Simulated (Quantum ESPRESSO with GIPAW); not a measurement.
# ¹³C powder pattern of KHCO₃ at rest

Kalicinite (KHCO₃), monoclinic, space group P2₁/c (No. 14). The magnetic shielding tensors come from a GIPAW calculation (PBEsol, Quantum ESPRESSO), after atoms and cell had been relaxed with PBEsol-D3(BJ). A straight line, fitted to 5 measured shifts of other solids with a scatter of 0.8 ppm, turns shielding into shift; the zero is tetramethylsilane. The plot shows what the C site would give in a powder that doesn't spin, from the shielding tensor alone; couplings to other nuclei are left out, and 1.8 ppm of broadening is added.

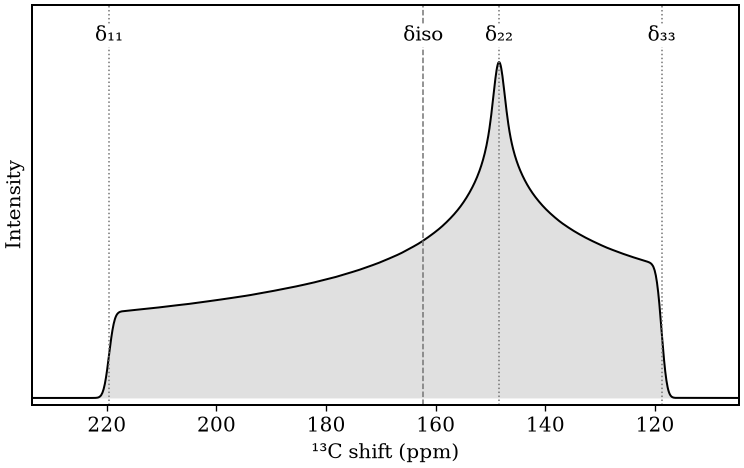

**At which shifts do the tensor's principal values lie?** 219.6, 148.5 and 118.8 ppm: the two ends and the peak between them.

**Where would the line stand under fast magic-angle spinning?** At their mean, 162.3 ppm.

**How large is the span?** 100.8 ppm.

Each C atom has three O at 1.26 to 1.34 Å. The most shielded direction (δ₃₃) stands at right angles to the plane of the three O neighbours.

Wall times in the study that this comes from, which may hold more runs than are used here (PBEsol, KHCO3, 24 atoms, k-mesh 4×3×1, cutoff 55 Ry), all on 8 MPI ranks of Arm Neoverse V2, shared host:

| program | run | wall time |
| --- | --- | --- |
| Quantum ESPRESSO's pw.x | SCF | 76 s |
| Quantum ESPRESSO's gipaw.x | NMR shieldings | 8.7 min |

Each time is that of one step. Some steps read the files of earlier runs, which need not all be listed here.

[This study's Quantum ESPRESSO runs used a patched development version (8.0dev).]
